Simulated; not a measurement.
# Molecular dynamics, with input and output: CH5BrClNSi (part 1 of 2)

The run: molecular dynamics of CH5BrClNSi. Method and program: RKS r2SCAN-d4/6-31G*.

The geometry comes from this level: PBE0-D4/def2-TZVP. Figures and captions count atoms from 1; the log counts them from 0 in places.

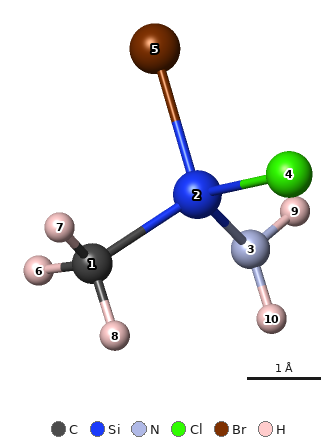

Figure 1. The input geometry (ball-and-stick view, seen at a tilt; atoms are numbered from 1 in the order of the input).

**The input**
```yaml
crystal:
  periodic: [false, false, false]
  atoms:
    - {symbol: C, position_ang: [-1.391407, 0.281051, 0.118866]}
    - {symbol: Si, position_ang: [0.452253, 0.282610, 0.212193]}
    - {symbol: N, position_ang: [1.126307, -0.970734, -0.714118]}
    - {symbol: Cl, position_ang: [0.971676, 0.209204, 2.210659]}
    - {symbol: Br, position_ang: [1.303920, 2.165457, -0.593819]}
    - {symbol: H, position_ang: [-1.715031, 0.408252, -0.915745]}
    - {symbol: H, position_ang: [-1.804586, 1.088810, 0.724661]}
    - {symbol: H, position_ang: [-1.785358, -0.665442, 0.498970]}
    - {symbol: H, position_ang: [2.097626, -0.928957, -0.978729]}
    - {symbol: H, position_ang: [0.827500, -1.921450, -0.560037]}
basis:
  gaussian: {orbitals: "6-31G*"}
hamiltonian: {xc: {name: r2SCAN}, dispersion: d4}
md: {timestep: 1 fs, n_steps: 30, ensemble: nvt_langevin, temperature: 1000, initial_velocities: maxwell_boltzmann, friction: 0.01, seed: 116}
```

Hardware: 4 threads of Arm Neoverse V1, 23 GiB of memory available, shared host.

Launch command:
```bash
dft run in.yaml --threads 4 --pin off --events-out ev --progress --plain --max-ram 10444MiB
```

**The program's output**
```
Functional definition: r2SCAN
  name "r2SCAN"
  cite "Furness, Kaplan, Ning, Perdew & Sun, J. Phys. Chem. Lett. 11, 8208 (2020) doi:10.1021/acs.jpclett.0c02405"
  cite "Furness, Kaplan, Ning, Perdew & Sun, J. Phys. Chem. Lett. 11, 9248 (2020) doi:10.1021/acs.jpclett.0c03077"
  parent r2scan
  parameter k0 = 0.174
  parameter k1 = 0.065
  parameter a1 = 4.9479
  exchange = r2scan_x(k0 = k0, k1 = k1, a1 = a1)
  correlation = r2scan_c
1354 factors; their error is unknown
mean field evaluation 1: about -93036.7766 eV, gradient 6.8e1 eV
mean field evaluation 2: about -93022.1739 eV, gradient 9.9e1 eV
mean field evaluation 4: about -93046.4220 eV, gradient 5.1e0 eV
mean field evaluation 8: about -93046.4065 eV, gradient 2.4e-1 eV
mean field evaluation 16: about -93046.4066 eV, gradient 2.1e-5 eV
mean field -93046.40661019 eV, -3419.3923738050 hartree, gradient 2.1e-5 eV, S^2 0.000000; 0 other end points of the search recorded, 0 dependent functions left out
the calculation of the forces begins
reference -93046.40661900 eV, -3419.3923741285 hartree; 42, 42 occupied and 71, 71 virtual orbitals, 1354 factors
md step     0: t =     0.00 fs  T =   900.0 K  F+E_penalty+E_count = -93046.47847530 eV  E_kin = 1.163340 eV  (27 SCF iters)
these checks for a lower state are left out or cut short: starts, cluster_reference, orbital_swaps, neighbouring_geometries, increment
1354 factors; their error is unknown
mean field -93046.36518867 eV, -3419.3908515920 hartree, gradient 7.4e-6 eV, S^2 0.000000; 0 other end points of the search recorded, 0 dependent functions left out
the calculation of the forces begins
reference -93046.36519747 eV, -3419.3908519156 hartree; 42, 42 occupied and 71, 71 virtual orbitals, 1354 factors
md step     1: t =     1.00 fs  T =   851.8 K  F+E_penalty+E_count = -93046.43705788 eV  E_kin = 1.101055 eV  (29 SCF iters, 3 dispersion substeps)
[... from here on the SCF iterations and repeated set-up lines of each step are left out, up to the last step ...]
md step     2: t =     2.00 fs  T =   839.4 K  F+E_penalty+E_count = -93046.34680850 eV  E_kin = 1.085038 eV  (29 SCF iters, 3 dispersion substeps)
md step     3: t =     3.00 fs  T =   845.4 K  F+E_penalty+E_count = -93046.28432613 eV  E_kin = 1.092750 eV  (30 SCF iters, 3 dispersion substeps)
md step     4: t =     4.00 fs  T =   863.6 K  F+E_penalty+E_count = -93046.27286059 eV  E_kin = 1.116339 eV  (30 SCF iters, 3 dispersion substeps)
md step     5: t =     5.00 fs  T =   765.1 K  F+E_penalty+E_count = -93046.23253640 eV  E_kin = 0.989032 eV  (30 SCF iters, 3 dispersion substeps)
md step     6: t =     6.00 fs  T =   714.8 K  F+E_penalty+E_count = -93046.13927395 eV  E_kin = 0.923998 eV  (30 SCF iters, 3 dispersion substeps)
md step     7: t =     7.00 fs  T =   593.9 K  F+E_penalty+E_count = -93046.03848844 eV  E_kin = 0.767615 eV  (30 SCF iters, 3 dispersion substeps)
md step     8: t =     8.00 fs  T =   539.9 K  F+E_penalty+E_count = -93045.99409865 eV  E_kin = 0.697840 eV  (30 SCF iters, 3 dispersion substeps)
md step     9: t =     9.00 fs  T =   626.9 K  F+E_penalty+E_count = -93045.99707032 eV  E_kin = 0.810281 eV  (30 SCF iters, 3 dispersion substeps)
md step    10: t =    10.00 fs  T =   589.6 K  F+E_penalty+E_count = -93045.98639527 eV  E_kin = 0.762085 eV  (30 SCF iters, 3 dispersion substeps)
md step    11: t =    11.00 fs  T =   546.0 K  F+E_penalty+E_count = -93045.93703515 eV  E_kin = 0.705720 eV  (30 SCF iters, 3 dispersion substeps)
md step    12: t =    12.00 fs  T =   547.9 K  F+E_penalty+E_count = -93045.87930896 eV  E_kin = 0.708184 eV  (29 SCF iters, 3 dispersion substeps)
md step    13: t =    13.00 fs  T =   483.1 K  F+E_penalty+E_count = -93045.86527760 eV  E_kin = 0.624405 eV  (30 SCF iters, 3 dispersion substeps)
md step    14: t =    14.00 fs  T =   516.2 K  F+E_penalty+E_count = -93045.90173483 eV  E_kin = 0.667214 eV  (28 SCF iters, 3 dispersion substeps)
md step    15: t =    15.00 fs  T =   452.8 K  F+E_penalty+E_count = -93045.94550553 eV  E_kin = 0.585346 eV  (29 SCF iters, 3 dispersion substeps)
md step    16: t =    16.00 fs  T =   413.4 K  F+E_penalty+E_count = -93045.97032415 eV  E_kin = 0.534332 eV  (29 SCF iters, 3 dispersion substeps)
md step    17: t =    17.00 fs  T =   435.0 K  F+E_penalty+E_count = -93045.98548521 eV  E_kin = 0.562238 eV  (28 SCF iters, 3 dispersion substeps)
md step    18: t =    18.00 fs  T =   445.9 K  F+E_penalty+E_count = -93046.00179381 eV  E_kin = 0.576347 eV  (29 SCF iters, 3 dispersion substeps)
md step    19: t =    19.00 fs  T =   483.1 K  F+E_penalty+E_count = -93046.01342156 eV  E_kin = 0.624419 eV  (29 SCF iters, 3 dispersion substeps)
md step    20: t =    20.00 fs  T =   499.3 K  F+E_penalty+E_count = -93046.02227886 eV  E_kin = 0.645386 eV  (31 SCF iters, 3 dispersion substeps)
md step    21: t =    21.00 fs  T =   465.8 K  F+E_penalty+E_count = -93046.03854047 eV  E_kin = 0.602119 eV  (30 SCF iters, 3 dispersion substeps)
md step    22: t =    22.00 fs  T =   456.9 K  F+E_penalty+E_count = -93046.03342741 eV  E_kin = 0.590552 eV  (30 SCF iters, 3 dispersion substeps)
md step    23: t =    23.00 fs  T =   378.9 K  F+E_penalty+E_count = -93045.99359141 eV  E_kin = 0.489726 eV  (30 SCF iters, 3 dispersion substeps)
md step    24: t =    24.00 fs  T =   384.5 K  F+E_penalty+E_count = -93045.96010749 eV  E_kin = 0.497055 eV  (31 SCF iters, 3 dispersion substeps)
md step    25: t =    25.00 fs  T =   372.4 K  F+E_penalty+E_count = -93045.94405202 eV  E_kin = 0.481320 eV  (30 SCF iters, 3 dispersion substeps)
md step    26: t =    26.00 fs  T =   320.4 K  F+E_penalty+E_count = -93045.93502959 eV  E_kin = 0.414119 eV  (31 SCF iters, 3 dispersion substeps)
md step    27: t =    27.00 fs  T =   365.3 K  F+E_penalty+E_count = -93045.92922025 eV  E_kin = 0.472132 eV  (30 SCF iters, 3 dispersion substeps)
md step    28: t =    28.00 fs  T =   375.0 K  F+E_penalty+E_count = -93045.91517612 eV  E_kin = 0.484710 eV  (30 SCF iters, 3 dispersion substeps)
md step    29: t =    29.00 fs  T =   374.0 K  F+E_penalty+E_count = -93045.88431992 eV  E_kin = 0.483420 eV  (30 SCF iters, 3 dispersion substeps)
these checks for a lower state are left out or cut short: starts, cluster_reference, orbital_swaps, neighbouring_geometries, increment
1354 factors; their error is unknown
mean field -93045.79362973 eV, -3419.3698471886 hartree, gradient 7.2e-6 eV, S^2 0.000000; 0 other end points of the search recorded, 0 dependent functions left out
the calculation of the forces begins
reference -93045.79363846 eV, -3419.3698475091 hartree; 42, 42 occupied and 71, 71 virtual orbitals, 1354 factors
1354 factors; their error is unknown
mean field evaluation 256: about -93045.7935 eV, gradient 2.5e-1 eV
mean field -93045.79362973 eV, -3419.3698471886 hartree, gradient 1.1e-5 eV, S^2 0.000000; 1 other end points of the search recorded, 0 dependent functions left out
the calculation of the forces begins
reference -93045.79363846 eV, -3419.3698475091 hartree; 42, 42 occupied and 71, 71 virtual orbitals, 1354 factors
md step    30: t =    30.00 fs  T =   375.1 K  F+E_penalty+E_count = -93045.86558636 eV  E_kin = 0.484904 eV  (29 SCF iters, 3 dispersion substeps)
```

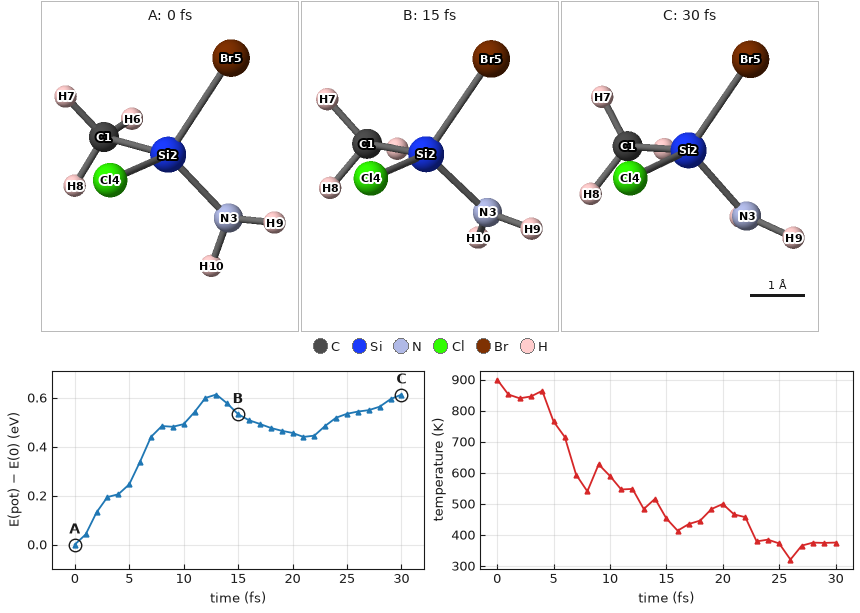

Figure 2. Frames of the molecular dynamics (ball-and-stick, seen at a tilt) above the curves, on which the letters mark them. The trajectory kept here has 31 frames over 30 fs. The temperature starts at 900 K, ranges from 320 to 900 K and averages 412 K over the second half. The potential energy ends 0.613 eV above its first value. After an unweighted best fit of the last frame on the first, the root-mean-square displacement is 0.47 Å, and H10 has moved furthest (1.10 Å).

```
Total energy: -93045.86559508 eV, -3419.3724918662 hartree
Atom 0 at    -1.277214    -0.021830     0.000369 Å, force    -0.664155    -1.903137    -0.887975 eV/Å
Atom 1 at     0.477986     0.338939     0.170192 Å, force     1.730844    -2.167975     1.207151 eV/Å
Atom 2 at     1.152614    -0.953744    -0.774702 Å, force    -0.919730    -0.142458    -0.259113 eV/Å
Atom 3 at     0.987430     0.280358     2.239890 Å, force    -0.121324    -0.062685    -0.798850 eV/Å
Atom 4 at     1.284756     2.180071    -0.554976 Å, force     0.313657     1.708479    -0.498072 eV/Å
Atom 5 at    -1.354594    -0.288556    -1.074034 Å, force    -0.218560    -0.056905     0.238563 eV/Å
Atom 6 at    -1.917883     0.806533     0.082127 Å, force    -1.161892     1.187776     0.663241 eV/Å
Atom 7 at    -1.625901    -0.932347     0.579738 Å, force     0.404296     1.193307    -0.391468 eV/Å
Atom 8 at     2.098907    -1.208645    -1.083935 Å, force    -0.723768     0.420876     0.289481 eV/Å
Atom 9 at     0.385412    -1.260191    -1.409734 Å, force     1.360632    -0.177279     0.437043 eV/Å
Dipole moment:    -0.299383    -0.300324    -0.594482 e Å
```

**Trajectory as extended XYZ (Å, eV, eV/Å), 21 of the 31 frames kept, from step=0 to step=30**
```
10
Properties=species:S:1:pos:R:3:forces:R:3 step=0 time_fs=0.0 energy=-93046.47847 temperature=900.0
C    -1.3914    0.2811    0.1189    0.0128   0.0023   0.0133
Si    0.4523    0.2826    0.2122   -0.0559   0.1404  -0.0307
N     1.1263   -0.9707   -0.7141   -0.0277  -0.0248  -0.2134
Cl    0.9717    0.2092    2.2107    0.0720  -0.0269   0.3764
Br    1.3039    2.1655   -0.5938    0.0707   0.1778  -0.1072
H    -1.7150    0.4083   -0.9157   -0.0644   0.0135  -0.1218
H    -1.8046    1.0888    0.7247   -0.0981   0.0907   0.0693
H    -1.7854   -0.6654    0.4990   -0.0912  -0.1100   0.0405
H     2.0976   -0.9290   -0.9787    0.2593  -0.0090  -0.0665
H     0.8275   -1.9215   -0.5600   -0.0775  -0.2541   0.0401
10
Properties=species:S:1:pos:R:3:forces:R:3 step=2 time_fs=2.0 energy=-93046.34681 temperature=839.4
C    -1.3898    0.2463    0.0999    0.2800   2.1374   0.0782
Si    0.4575    0.2878    0.2344   -0.3710   0.0995  -0.9731
N     1.1139   -0.9518   -0.7229    1.7282  -0.7400  -0.6627
Cl    0.9665    0.2162    2.1976    0.1996  -0.0452   0.9643
Br    1.3060    2.1637   -0.5891    0.1015   0.2565  -0.0726
H    -1.7490    0.3343   -0.9225    0.1158  -0.0341  -0.3205
H    -1.8297    1.1037    0.6719    0.2094  -0.7449  -0.2316
H    -1.7145   -0.6698    0.5019   -0.7835  -1.3848   0.7457
H     2.1391   -0.9366   -0.9718   -1.5707  -0.0149   0.4101
H     0.7765   -1.9181   -0.6712    0.0907   0.4704   0.0621
10
Properties=species:S:1:pos:R:3:forces:R:3 step=3 time_fs=3.0 energy=-93046.28433 temperature=845.4
C    -1.3891    0.2322    0.0889    0.1767   2.2575   0.3473
Si    0.4604    0.2896    0.2474   -0.5473   0.0525  -1.5672
N     1.1080   -0.9436   -0.7285    1.7778  -0.9989  -0.6622
Cl    0.9636    0.2195    2.1919    0.2785  -0.0626   1.3121
Br    1.3065    2.1628   -0.5869    0.1166   0.2861  -0.0491
H    -1.7627    0.2950   -0.9278    0.1896  -0.0602  -0.4191
H    -1.8454    1.1068    0.6411    0.3096  -1.0100  -0.2662
H    -1.6881   -0.6873    0.5118   -0.8010  -1.2233   0.7512
H     2.1373   -0.9395   -0.9750   -1.6769   0.0046   0.4378
H     0.7502   -1.9113   -0.7249    0.1764   0.7544   0.1153
10
Properties=species:S:1:pos:R:3:forces:R:3 step=4 time_fs=4.0 energy=-93046.27286 temperature=863.6
C    -1.3882    0.2202    0.0780   -0.0824   1.4443   0.7086
Si    0.4637    0.2911    0.2600   -0.7573  -0.0149  -2.1844
N     1.1027   -0.9353   -0.7347    1.2844  -1.1151  -0.5214
Cl    0.9601    0.2221    2.1866    0.3659  -0.0813   1.6795
Br    1.3071    2.1621   -0.5849    0.1288   0.3121  -0.0230
H    -1.7773    0.2519   -0.9357    0.3010  -0.0927  -0.4067
H    -1.8599    1.1007    0.6041    0.2969  -1.0133  -0.1488
H    -1.6738   -0.7177    0.5323   -0.5697  -0.3608   0.3929
H     2.1171   -0.9445   -0.9757   -1.1259   0.0578   0.3078
H     0.7289   -1.8984   -0.7791    0.1583   0.8640   0.1957
10
Properties=species:S:1:pos:R:3:forces:R:3 step=6 time_fs=6.0 energy=-93046.13927 temperature=714.8
C    -1.3878    0.2003    0.0597   -0.1496  -0.8808   1.0923
Si    0.4707    0.2934    0.2824   -1.1960  -0.1909  -3.3978
N     1.0929   -0.9196   -0.7494    0.0287  -0.5196   0.0076
Cl    0.9533    0.2255    2.1774    0.5575  -0.1215   2.4261
Br    1.3073    2.1619   -0.5808    0.1417   0.3604   0.0307
H    -1.7932    0.1675   -0.9535    0.5082  -0.1541  -0.2702
H    -1.8719    1.0687    0.5214   -0.1448  -0.2829   0.4349
H    -1.6660   -0.7823    0.5862   -0.1010   1.3781  -0.5030
H     2.0681   -0.9585   -0.9757    0.5954   0.1389  -0.0770
H     0.6956   -1.8473   -0.8774   -0.2400   0.2724   0.2564
10
Properties=species:S:1:pos:R:3:forces:R:3 step=8 time_fs=8.0 energy=-93045.99410 temperature=539.9
C    -1.3870    0.1787    0.0452    0.1252  -1.7223   0.8706
Si    0.4786    0.2938    0.3009   -1.6273  -0.1903  -4.3345
N     1.0824   -0.9050   -0.7618    0.1480   0.1728   0.3218
Cl    0.9470    0.2274    2.1735    0.7336  -0.1637   3.0629
Br    1.3067    2.1632   -0.5761    0.1503   0.3918   0.0860
H    -1.7821    0.0804   -0.9766    0.6498  -0.0852  -0.0193
H    -1.9024    1.0237    0.4616   -0.4620   0.3912   0.7069
H    -1.6565   -0.7959    0.6137   -0.0421   1.5111  -0.6908
H     2.0539   -0.9615   -0.9756    0.8486   0.0621  -0.1422
H     0.6487   -1.7860   -0.9575   -0.5242  -0.3676   0.1386
```

Run time: the run behind this (10 atoms in its input) needed 84 s of wall time on 4 threads of Arm Neoverse V1. The machine was shared, so the time is rough. The program was a development build.
